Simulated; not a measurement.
## Run report: GeAsNH8, single-point calculation

The run: single-point calculation of GeAsNH8. Method and program: RKS PBE0-D4/def2-TZVPP.

The geometry is the product side of a reaction. The reaction was set up to form Ge1–As7 and N2–H6 and to break Ge1–N2 and H6–As7 (atoms counted from 1 in the order of the input); sticks are drawn by distance alone. The geometry comes from this level: PBE0-D4/def2-TZVP.

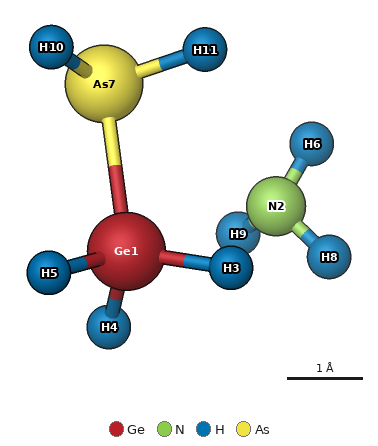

The structure (ball-and-stick view, seen at a tilt; atoms are numbered from 1 in the order of the input). Sticks mark near contacts.

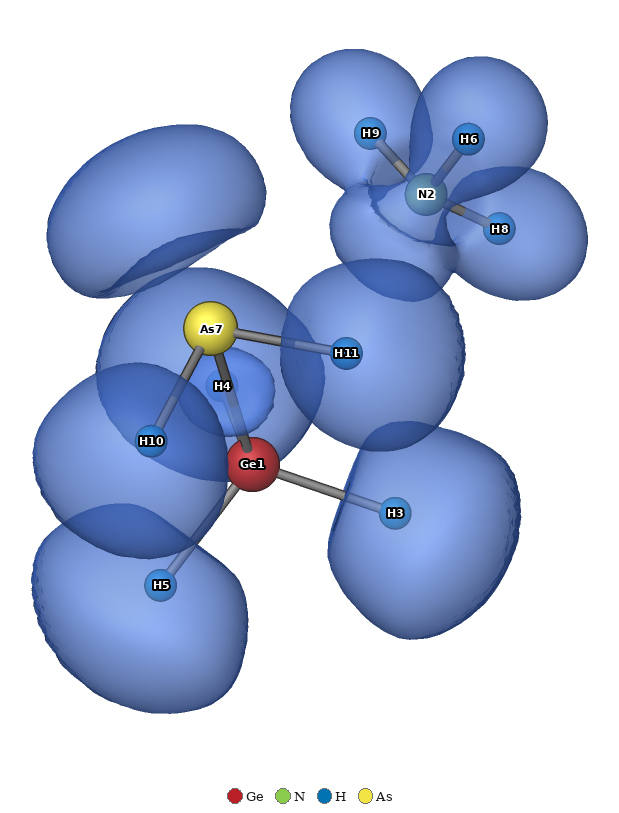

Isosurface of the ELF at 0.8 (blue), seen at an oblique angle. Core shells and regions of very low density are left out. Values along some short contacts: Ge–As (2.42 Å): the ELF peaks at about 0.85 between the atoms, as expected for localised, shared-pair bonding.

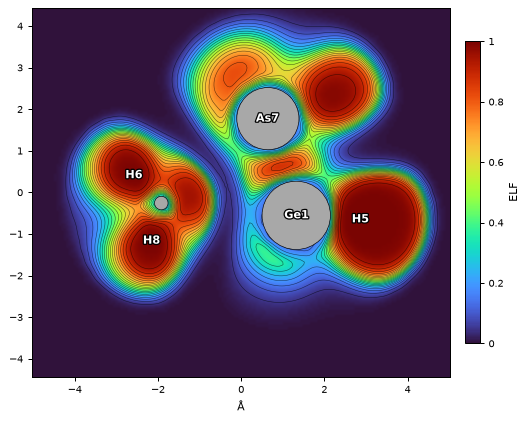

Electron localisation function on the plane of atoms H5, Ge1 and As7. Grey discs, where drawn, cover atomic cores. Ge–H (1.54 Å): the ELF climbs to about 1 towards the hydrogen, as it does in any bond to H.

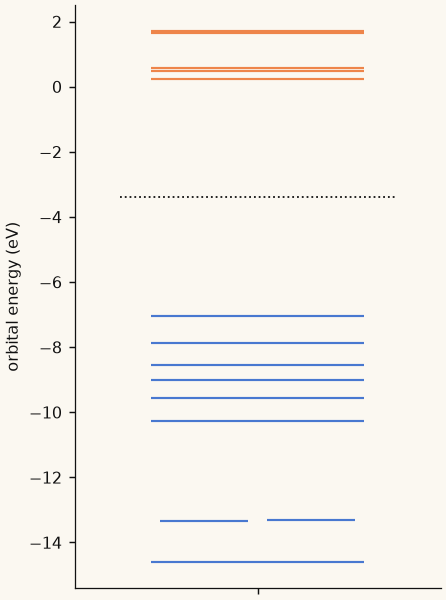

Orbital energies near the frontier; the dotted line parts filled from empty levels, and levels within 0.02 eV of each other stand side by side. Highest filled −7.04 eV, lowest empty 0.24 eV, 7.28 eV apart.

The input and output of the run follow.

### Input file
```yaml
crystal:
  periodic: [false, false, false]
  atoms:
    - {symbol: Ge, position_ang: [-1.483188, -0.055002, 0.083813]}
    - {symbol: N, position_ang: [1.651882, -0.475632, 0.900375]}
    - {symbol: H, position_ang: [-1.237183, 1.006757, 1.166475]}
    - {symbol: H, position_ang: [-1.270971, -1.452035, 0.690876]}
    - {symbol: H, position_ang: [-2.958231, 0.038141, -0.361481]}
    - {symbol: H, position_ang: [2.511569, -0.053927, 0.570843]}
    - {symbol: As, position_ang: [-0.023127, 0.222593, -1.828664]}
    - {symbol: H, position_ang: [1.558161, -0.239878, 1.880899]}
    - {symbol: H, position_ang: [1.770200, -1.479777, 0.842889]}
    - {symbol: H, position_ang: [-1.074629, 0.966231, -2.649336]}
    - {symbol: H, position_ang: [0.555517, 1.522429, -1.296688]}
basis:
  gaussian: {orbitals: def2-TZVPP}
hamiltonian: {xc: pbe0, dispersion: d4}
output: {orbitals: {seedname: orbitals}}
```

Run as:
```bash
dft run in.yaml --threads 8 --pin off --events-out ev --progress --plain --max-ram 19148MiB
```

### Log
```
Functional definition: PBE0
  name "PBE0"
  cite "Adamo & Barone, J. Chem. Phys. 110, 6158 (1999) doi:10.1063/1.478522"
  cite "Perdew, Burke & Ernzerhof, Phys. Rev. Lett. 77, 3865 (1996) doi:10.1103/PhysRevLett.77.3865"
  parent pbe
  parameter a = 0.25
  parameter kappa = 0.804
  parameter beta = 0.06672455060314922
  exchange = (1 - a)*pbe_x(kappa = kappa, mu = beta*pi^2/3) + a*exact_x
  correlation = pbe_c(beta = beta)
1451 factors; their error is unknown
mean field evaluation 1: about -118958.4011 eV, gradient 5.6e1 eV
mean field evaluation 2: about -118953.0252 eV, gradient 7.2e1 eV
mean field evaluation 4: about -118963.8830 eV, gradient 2.0e0 eV
mean field evaluation 8: about -118963.8889 eV, gradient 2.9e-2 eV
mean field evaluation 16: about -118964.4082 eV, gradient 6.0e-5 eV
mean field -118964.40819633 eV, -4371.8613642431 hartree, gradient 6.0e-5 eV, S^2 0.000000; 0 other end points of the search recorded, 0 dependent functions left out
reference -118964.40822988 eV, -4371.8613654759 hartree; 40, 40 occupied and 199, 199 virtual orbitals, 1451 factors
Total energy: -118964.58776260 eV, -4371.8679631817 hartree
```

### Key numbers

| quantity | value |
| --- | --- |
| outcome | converged |
| total energy | −118964.5878 eV |
| mean-field energy | −118964.4082 eV |
| dispersion energy | −0.1795 eV |
| SCF solution under orbital rotations | stable |
| HOMO | −7.04 eV |
| LUMO | 0.24 eV |
| hardware | 8 threads of Arm Neoverse V1, 23 GiB of memory available, shared host |
| wall time | 2.1 s (CPU time 15 s) |
| peak memory | 0.76 GiB |
